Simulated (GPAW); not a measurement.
# VS2 (P-3m1): the V K absorption edge, part 2 of 3

What does one-electron theory with a core hole give for the V K edge of VS2 (P-3m1)?

GPAW 26.7.0; X-ray absorption from dipole matrix elements to empty bands, plane-wave PAW LDA.

So far. Step 2 (The field without a hole): The mesh shows no gap, so the system is treated as a metal and the core electron is put at the Fermi level (neutral cell).

## (4) Spectrum with XCH, V atom 1

The holes are 6.5 Å apart. In GPAW the data set carries the hole's charge, so charge=0 means a charged cell and charge=-1 a neutral one. The excited electron is kept in the cell, where it fills the lowest empty states and screens the hole. After the field has converged, empty bands are computed with the density fixed and the dipole matrix elements are summed.

The absorber has 6 S at 2.36 Å (octahedral, site symmetry -3m).

Input file xas.py:

```python
import numpy as np
from ase import Atoms
from ase.parallel import parprint, paropen
from gpaw import GPAW, PW, FermiDirac, Mixer, MixerDif, setup_paths
from gpaw.test import gen
setup_paths.insert(0, '.')
gen('V', name='fch1s', xcname='LDA', corehole=(1, 0, 1), write_xml=True)
from gpaw.mpi import world
world.barrier()

atoms = Atoms('V4S8',
    cell=[[3.26966523, 5.6632263, 0],
     [6.53933045, 0, 0],
     [-3.26966523, 0, -5.93307177]],
    scaled_positions=[[0, 0, 0],
     [0.5, 0, 0],
     [0.5, 0.5, 0],
     [0, 0.5, 0],
     [0.33333333, 0.713645, 0.76062333],
     [0.83333333, 0.713645, 0.76062333],
     [0.83333333, 0.213645, 0.76062333],
     [0.33333333, 0.213645, 0.76062333],
     [0.16666667, 0.786355, 0.23937667],
     [0.66666667, 0.786355, 0.23937667],
     [0.66666667, 0.286355, 0.23937667],
     [0.16666667, 0.286355, 0.23937667]],
    magmoms=[2.0, 2.0, -2.0, -2.0, 0.0, 0.0, 0.0, 0.0, 0.0, 0.0, 0.0, 0.0],
    pbc=True)
atoms.calc = calc = GPAW(legacy_gpaw=True, mode=PW(430), xc='LDA', setups={0: 'fch1s'},
    kpts={'size': (3, 3, 3), 'gamma': True}, occupations=FermiDirac(0.1),
    charge=-1, mixer=MixerDif(0.05, 8, 50), maxiter=150,
    convergence={'density': 0.0001}, txt='scf.txt')
energy = atoms.get_potential_energy() + calc.get_reference_energy()
ef = calc.get_fermi_level()
out = dict(energy=energy, fermi=ef, forces=atoms.get_forces().tolist(), magmoms=atoms.get_magnetic_moments().tolist())
parprint(f'all-electron energy {energy:.4f} eV, Fermi level {ef:.4f} eV')
ev = np.array([[calc.get_eigenvalues(k, s) for k in range(len(calc.get_ibz_k_points()))] for s in range(calc.get_number_of_spins())])
out['homo'], out['lumo'], out['counts'] = ev[ev < ef].max(), ev[ev > ef].min(), sorted(set((ev < ef).sum((0, 2)).tolist()))
out['filled'] = (ev[:, 0] < ef).sum(1).tolist()

from ase.units import Ha
from gpaw.xas import dipole_matrix_elements
nb = int(calc.get_number_of_electrons() / 2) + 153
top, nb = nb, nb + 8 + nb // 12
nscf = calc.fixed_density(kpts={'size': (4, 4, 4), 'gamma': True}, nbands=nb,
    convergence={'bands': top, 'eigenstates': 1e-5}, maxiter=60, txt='nscf.txt')
cell = atoms.cell.array
ops = [cell.T @ U.T @ np.linalg.inv(cell.T) for U in nscf.wfs.kd.symmetry.op_scc]
E = np.arange(-6, 34, 0.1)
fwhm = np.interp(E, [4, 25], [1.01, 3.5])
Y, X, zero, highest = 0, 0, 1e9, 1e9
for spin in range(nscf.get_number_of_spins()):
    wfs = nscf.wfs
    A = dipole_matrix_elements(wfs.setups[0])
    eps = np.zeros((wfs.kd.nibzkpts, nb))
    d = np.zeros((3, A.shape[1], wfs.kd.nibzkpts, nb), complex)
    for kpt in wfs.kpt_u:
        if kpt.s == spin and 0 in kpt.P_ani:
            eps[kpt.k] = kpt.eps_n * Ha
            d[:, :, kpt.k] = (kpt.weight * wfs.nspins / 2) ** 0.5 * np.inner(A, kpt.P_ani[0])
    world.sum(eps)
    world.sum(d)
    T = np.einsum('amkn,bmkn->abkn', d, d.conj()).real
    T = sum(np.einsum('ai,ijkn,bj->abkn', R, T, R) for R in ops) / len(ops)
    empty = eps > ef
    zero, highest = min(zero, eps[empty].min()), min(highest, eps[:, top - 1].min())
    lines = [(eps, T, empty)] if spin == 0 else lines + [(eps, T, empty)]
for eps, T, empty in lines:
    f = np.einsum('aakn->akn', T).reshape(3, -1)
    x = eps.ravel() - zero
    w = np.interp(x, E, fwhm) / 2.35482
    g = np.exp(-0.5 * ((E[:, None] - x) / w) ** 2) / (w * (2 * np.pi) ** 0.5)
    Y = Y + (f * empty.ravel()) @ g.T
    X = X + (f * ~empty.ravel()) @ g.T
out.update(E=E.round(2).tolist(), xas=Y.tolist(), xes=X.tolist(), zero=zero, valid=highest - zero, nk=len(eps), nb=nb)
for i in range(0, len(E), 10):
    parprint(f'{E[i]:7.2f}', *(f'{v:10.3e}' for v in Y[:, i]))
import json
with paropen('out.json', 'w') as f:
    json.dump(out, f)
```

Started as:

```bash
> OMP_NUM_THREADS=1 mpirun -n 4 gpaw python xas.py
```

Numbers of over 12 decimals in the logs are rounded to 6 here.

The program printed:

```text
Input parameters:
  charge: -1
  convergence: {density: 0.0001}
  kpts: {gamma: True,
         size: (3, 3, 3)}
  maxiter: 150
  mixer: {backend: pulay,
          beta: 0.05,
          method: difference,
          nmaxold: 8,
          weight: 50}
  mode: {ecut: 430.0,
         name: pw}
  occupations: {fixmagmom: False,
                name: fermi-dirac,
                width: 0.1}
  setups: {0: fch1s}

Initialize ...

[... PAW data sets ...]

Reference energy: -184183.735809  # eV

Spin-polarized calculation.
Initial magnetic moment: 0.000000

[... convergence settings ...]
Symmetries present (total): 2
  [... symmetry matrices ...]

27 k-points: 3 x 3 x 3 Monkhorst-Pack grid
14 k-points in the irreducible part of the Brillouin zone
       k-points in crystal coordinates                weights
   0:     0.00000000    0.00000000    0.00000000          1/27
   1:     0.00000000    0.00000000    0.33333333          2/27
   2:     0.00000000    0.33333333   -0.33333333          2/27
   3:     0.00000000    0.33333333    0.00000000          2/27
   4:     0.00000000    0.33333333    0.33333333          2/27
   5:     0.33333333   -0.33333333   -0.33333333          2/27
   6:     0.33333333   -0.33333333    0.00000000          2/27
   7:     0.33333333   -0.33333333    0.33333333          2/27
   8:     0.33333333    0.00000000   -0.33333333          2/27
   9:     0.33333333    0.00000000    0.00000000          2/27
          ...
  13:     0.33333333    0.33333333    0.33333333          2/27

Wave functions: Plane wave expansion
  Cutoff energy: 430.000 eV
  Number of coefficients (min, max): 4435, 4478
  Pulay-stress correction: 0.000000 eV/Ang^3 (de/decut=0.000000)
  Using FFTW library
  Wavefunction extrapolation:
    Improved wavefunction reuse through dual PAW basis

Occupation numbers: Fermi-Dirac:
  width: 0.1000  # eV

Eigensolver
   Davidson(niter=2)

Densities:
  Coarse grid: 32*32*35 grid
  Fine grid: 64*64*70 grid
  Total Charge: 0.000000

Density mixing:
  Method: difference
  Backend: pulay
  Linear mixing parameter: 0.05
  old densities: 8
  Width of damping distribution: 1.1
  Damping of long wavelength oscillations: 50

[... Hamiltonian set-up ...]
Number of atoms: 12
Number of atomic orbitals: 84
Number of bands in calculation: 65
Number of valence electrons: 101
Bands to converge: occupied

... initialized

Initializing position-dependent things.

Density initialized from atomic densities
Creating initial wave functions:
  65 bands from LCAO basis set

             V       V
       V       V S       S
            S       S

              S       S
        S       S

Atomic positions and initial magnetic moments

Positions:
   0 V      0.000000    0.000000    0.000000    ( 0.0000,  0.0000,  2.0000)
   1 V      1.634833    2.831613    0.000000    ( 0.0000,  0.0000,  2.0000)
   2 V      4.904498    2.831613    0.000000    ( 0.0000,  0.0000, -2.0000)
   3 V      3.269665    0.000000    0.000000    ( 0.0000,  0.0000, -2.0000)
   4 S      3.269665    1.887742   -4.512833    ( 0.0000,  0.0000,  0.0000)
   5 S      4.904498    4.719355   -4.512833    ( 0.0000,  0.0000,  0.0000)
   6 S      1.634833    4.719355   -4.512833    ( 0.0000,  0.0000,  0.0000)
   7 S     -0.000000    1.887742   -4.512833    ( 0.0000,  0.0000,  0.0000)
   8 S      4.904498    0.943871   -1.420239    ( 0.0000,  0.0000,  0.0000)
   9 S      6.539330    3.775484   -1.420239    ( 0.0000,  0.0000,  0.0000)
  10 S      3.269665    3.775484   -1.420239    ( 0.0000,  0.0000,  0.0000)
  11 S      1.634833    0.943871   -1.420239    ( 0.0000,  0.0000,  0.0000)

Unit cell:
           periodic     x           y           z      points  spacing
  1. axis:    yes    3.269665    5.663226    0.000000    32     0.1770
  2. axis:    yes    6.539330    0.000000    0.000000    32     0.1597
[...]
iter:  45  -122.676639c  -6.64  -5.44c   +0.0456
iter:  46  -122.676640c  -7.58c -5.44c   +0.0460

Converged after 46 iterations.

Dipole moment: (-0.000000, 0.000000, -0.000000) |e|*Ang

Total magnetic moment: (0.000000, 0.000000, 0.045957)
Local magnetic moments:
   0 V  ( 0.000000,  0.000000,  0.039848)
   1 V  ( 0.000000,  0.000000,  0.003153)
   2 V  ( 0.000000,  0.000000, -0.002967)
   3 V  ( 0.000000,  0.000000, -0.002371)
   4 S  ( 0.000000,  0.000000,  0.000597)
   5 S  ( 0.000000,  0.000000,  0.000541)
   6 S  ( 0.000000,  0.000000,  0.000748)
   7 S  ( 0.000000,  0.000000,  0.000183)
   8 S  ( 0.000000,  0.000000,  0.000748)
   9 S  ( 0.000000,  0.000000,  0.000183)
  10 S  ( 0.000000,  0.000000,  0.000597)
  11 S  ( 0.000000,  0.000000,  0.000541)

Energy contributions relative to reference atoms: (reference = -184183.735809)

Kinetic:        +26.335471
Potential:      -39.625218
External:        +0.000000
XC:            -109.793814
Entropy (-ST):   -0.350393
Local:           +0.582118
SIC:             +0.000000
--------------------------
Free energy:   -122.851836
Extrapolated:  -122.676640

Spin contamination: 1.011285 electrons
Showing only first 2 kpts
                      Up                     Down
 Kpt  Band  Eigenvalues  Occupancy  Eigenvalues  Occupancy
  0    48      5.10967    0.99678      5.11864    0.99648
  0    49      5.35520    0.96373      5.36053    0.96182
  0    50      5.36933    0.95845      5.37394    0.95658
  0    51      5.66495    0.54543      5.67188    0.52820

  1    48      5.07747    0.99766      5.08597    0.99746
  1    49      5.35886    0.96243      5.36378    0.96061
  1    50      5.36578    0.95984      5.36963    0.95833
  1    51      5.84208    0.16951      5.84136    0.17053

Fermi level: 5.68318

No gap
No difference between direct/indirect transitions

Forces in eV/Ang:
  0 V     0.00000    0.00000    0.00000
  1 V     0.00000    0.00000    0.00000
  2 V     0.00000    0.00000    0.00000
  3 V     0.00000    0.00000    0.00000
  4 S    -0.00001   -0.19270   -0.36999
  5 S     0.16913    0.10013   -0.37612
  6 S    -0.16910    0.10012   -0.37619
  7 S     0.00004   -0.00044   -0.20168
  8 S     0.16910   -0.10012    0.37619
  9 S    -0.00004    0.00044    0.20168
 10 S     0.00001    0.19270    0.36999
 11 S    -0.16913   -0.10013    0.37612
Scalar-relativistic atomic LDA calculation for V (Vanadium, Z=23)
Core hole in 1s state (1s occupation: 1.0)
600 radial gridpoints.
|------------------------------------------------|
|------------------------------------------------|
[... the atom generator's iteration count ...]

Energy contributions:
-------------------------
Kinetic:     +750.608739
XC:           -36.844539
Potential:  -1459.196966
-------------------------
Total:       -745.432766

state      eigenvalue         ekin         rmax
-----------------------------------------------
1s^1.0 :  -206.473911   263.557363        0.043
2s^2.0 :   -24.503819    48.632019        0.249
2p^6.0 :   -21.271079    48.400814        0.199
3s^2.0 :    -3.276604    10.610277        0.785
3p^6.0 :    -2.317330     9.448682        0.792
3d^3.0 :    -0.719610     6.168524        0.788
4s^2.0 :    -0.480533     1.482120        2.397
4p^0.0 :    -0.308007     1.047701        2.838
-----------------------------------------------
(units: Bohr and Hartree)

Generating PAW setup
Kinetic energy of the core from tauc = 654.938161
Cutoffs:
rc(s)=2.370
rc(p)=2.420
rc(d)=2.210
rc(vbar)=2.310
rc(comp)=2.240
rc(nct)=2.420

Kinetic energy of the core states: 651.226283
Charge: 1.0
Core electrons: 9.0
Valence electrons: 13.0
Pseudo-core charge: 0.000000
Shape function alpha=1.993
Pseudo-electron charge 3.988758
state    eigenvalue         norm
--------------------------------
3s(2) :    -3.276604     0.174624
4s(2) :    -0.480533     1.042241
3p(6) :    -2.317330     0.114792
4p(0) :    -0.308007     0.997174
3d(3) :    -0.719610     0.288758
*d    :     0.280390
--------------------------------

Diagonalizing with gridspacing h=0.050

state   all-electron     PAW
-------------------------------
3s:      -3.276604    -3.276952
3p:      -2.317330    -2.318136
3d:      -0.719610    -0.720213
*f:                   -0.024991
-------------------------------
all-electron energy -184306.4124 eV, Fermi level 5.6832 eV
  -6.00  4.151e-51  2.055e-51  4.095e-53
  -5.00  4.485e-38  2.306e-38  4.624e-40
  -4.00  2.142e-27  1.149e-27  2.359e-29
  -3.00  4.579e-19  2.590e-19  5.549e-21
  -2.00  4.534e-13  2.782e-13  6.378e-15
  -1.00  2.350e-09  1.676e-09  4.667e-11
  -0.00  1.291e-07  1.180e-07  6.113e-09
[...]
31.00  9.684e-07  9.681e-07  1.017e-06
  32.00  9.705e-07  9.683e-07  9.624e-07
  33.00  9.720e-07  9.705e-07  8.598e-07
```

Wall time 7.7 min (4 MPI ranks of Intel Xeon Platinum 8559C (Emerald Rapids), shared host); peak memory 0.88 GiB.

The V K spectrum, V atom 1, excited-electron core hole (neutral cell) (energy from the lowest empty level; intensity scaled to a mean of 1 over the first 20 eV; polarised curves are means over the symmetry-equivalent atoms):

| E (eV) | isotropic | ε ⊥ c | ε ∥ c |
| --- | --- | --- | --- |
| -2.0 | 0.00 | 0.00 | 0.00 |
| -0.5 | 0.03 | 0.04 | 0.00 |
| 1.0 | 0.37 | 0.53 | 0.04 |
| 2.5 | 0.11 | 0.11 | 0.11 |
| 4.0 | 0.01 | 0.02 | 0.00 |
| 5.5 | 0.21 | 0.27 | 0.08 |
| 7.0 | 1.25 | 1.28 | 1.19 |
| 8.5 | 1.95 | 1.89 | 2.08 |
| 10.0 | 2.27 | 2.57 | 1.69 |
| 11.5 | 1.44 | 1.54 | 1.26 |
| 13.0 | 0.98 | 0.78 | 1.38 |
| 14.5 | 1.10 | 0.96 | 1.40 |
| 16.0 | 0.98 | 0.95 | 1.06 |
| 17.5 | 1.10 | 1.11 | 1.08 |
| 19.0 | 1.34 | 1.32 | 1.39 |
| 20.5 | 1.68 | 1.73 | 1.57 |
| 22.0 | 1.84 | 1.94 | 1.65 |
| 23.5 | 1.66 | 1.67 | 1.63 |
| 25.0 | 1.44 | 1.40 | 1.52 |
| 26.5 | 1.36 | 1.32 | 1.44 |
| 28.0 | 1.43 | 1.42 | 1.45 |
| 29.5 | 1.48 | 1.47 | 1.50 |
| 31.0 | 1.50 | 1.48 | 1.55 |

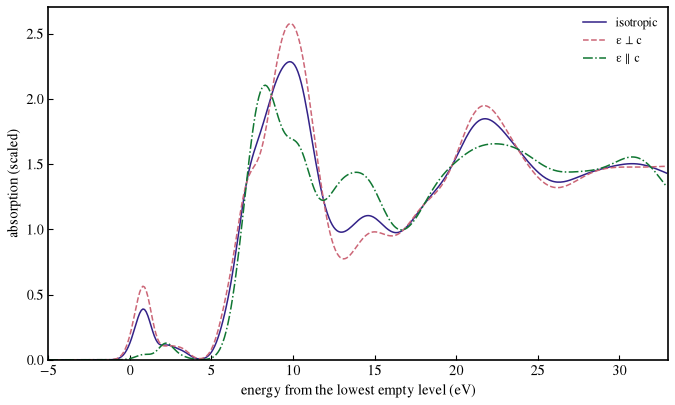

The V K edge, V atom 1, excited-electron core hole (neutral cell): main maxima at 9.8, 14.6 and 21.8 eV.

Main maxima below 30 eV (height): 0.8 eV (0.39), 9.8 eV (2.28), 14.6 eV (1.11) and 21.8 eV (1.85). A K edge sees empty p states. The first eV above the zero hold little dipole weight, as the lowest empty bands are of d character; the main edge, of 4p character, rises through 0.6 near 6 eV above the zero.

The total-energy difference is 5446.82 eV. The tabulated edge of the element is 5465 eV. The functional leaves an error in such absolute values: in the free atom LDA prices this hole 14.0 eV below PBE (computed apart), and PBE is itself good to a few eV.

## (5) Cell without a hole, the energy reference

The cell and mesh change for the next run, so it gets a reference energy of its own.

Input file scf.py:

```python
import numpy as np
from ase import Atoms
from ase.parallel import parprint, paropen
from gpaw import GPAW, PW, FermiDirac, Mixer, MixerDif, setup_paths
from gpaw.test import gen
setup_paths.insert(0, '.')
gen('V', name='nch1s', xcname='LDA', corehole=(1, 0, 0), write_xml=True)
from gpaw.mpi import world
world.barrier()

atoms = Atoms('V2S4',
    cell=[[1.63483261, 2.83161315, 0],
     [-4.90449784, 2.83161315, 0],
     [3.26966523, 0, 5.93307177]],
    scaled_positions=[[0, 0, 0],
     [0.5, 0.5, 0],
     [0.38031167, 0.286355, 0.23937667],
     [0.88031167, 0.786355, 0.23937667],
     [0.11968834, 0.213645, 0.76062333],
     [0.61968833, 0.713645, 0.76062333]],
    magmoms=[2.0, -2.0, 0.0, 0.0, 0.0, 0.0],
    pbc=True)
atoms.calc = calc = GPAW(legacy_gpaw=True, mode=PW(430), xc='LDA', setups={0: 'nch1s'},
    kpts={'size': (5, 3, 5), 'gamma': True}, occupations=FermiDirac(0.1),
    charge=0, mixer=MixerDif(0.05, 8, 50), maxiter=150,
    convergence={'density': 0.0001}, txt='scf.txt')
energy = atoms.get_potential_energy() + calc.get_reference_energy()
ef = calc.get_fermi_level()
out = dict(energy=energy, fermi=ef, forces=atoms.get_forces().tolist(), magmoms=atoms.get_magnetic_moments().tolist())
parprint(f'all-electron energy {energy:.4f} eV, Fermi level {ef:.4f} eV')
ev = np.array([[calc.get_eigenvalues(k, s) for k in range(len(calc.get_ibz_k_points()))] for s in range(calc.get_number_of_spins())])
out['homo'], out['lumo'], out['counts'] = ev[ev < ef].max(), ev[ev > ef].min(), sorted(set((ev < ef).sum((0, 2)).tolist()))
out['filled'] = (ev[:, 0] < ef).sum(1).tolist()
import json
with paropen('out.json', 'w') as f:
    json.dump(out, f)
```

Started as:

```bash
> OMP_NUM_THREADS=1 mpirun -n 4 gpaw python scf.py
```

The program printed:

```text
Input parameters:
  convergence: {density: 0.0001}
  kpts: {gamma: True,
         size: (5, 3, 5)}
  maxiter: 150
  mixer: {backend: pulay,
          beta: 0.05,
          method: difference,
          nmaxold: 8,
          weight: 50}
  mode: {ecut: 430.0,
         name: pw}
  occupations: {fixmagmom: False,
                name: fermi-dirac,
                width: 0.1}
  setups: {0: nch1s}

Initialize ...

[...]
4s(2) :    -0.178072     1.003464
3p(6) :    -1.615533     0.171625
4p(0) :    -0.056085     0.989693
3d(3) :    -0.197746     0.439587
*d    :     0.802254
--------------------------------

Diagonalizing with gridspacing h=0.050

state   all-electron     PAW
-------------------------------
3s:      -2.565793    -2.566150
3p:      -1.615533    -1.616425
3d:      -0.197746    -0.198316
*f:                    0.067119
-------------------------------
all-electron energy -94876.6184 eV, Fermi level 5.7806 eV
[key lines of the parts left out:]
Converged after 22 iterations.
Dipole moment: (0.000000, 0.000000, 0.000000) |e|*Ang
Free energy:    -43.160166
Fermi level: 5.78059
```

The job ended after 41 s (4 MPI ranks; peak memory 0.29 GiB; 2.7 min of CPU time).

(Part 2 of 3 ends here.)

[Banner, clock and machine lines of the logs are left out without a mark of their own.]

[Logs are printed without paths, hosts, clocks, repeated set-up lines and the standing remarks that a program may print on its own settings, such as how far it seeks lower states.]

[Hosts, paths, dates, database ids (printed as entryN), source tags and the programs' standing remarks are cut or masked in the printed files.]

[Lists of maxima count a maximum above −3 eV only where it reaches 4 % of the highest in the window and stands out from its surroundings by 2 % of it (1.5 % where it reaches 55 %); shoulders and weaker maxima are passed over, and of the rest the first, up to two pre-edge ones and the few strongest are named.]
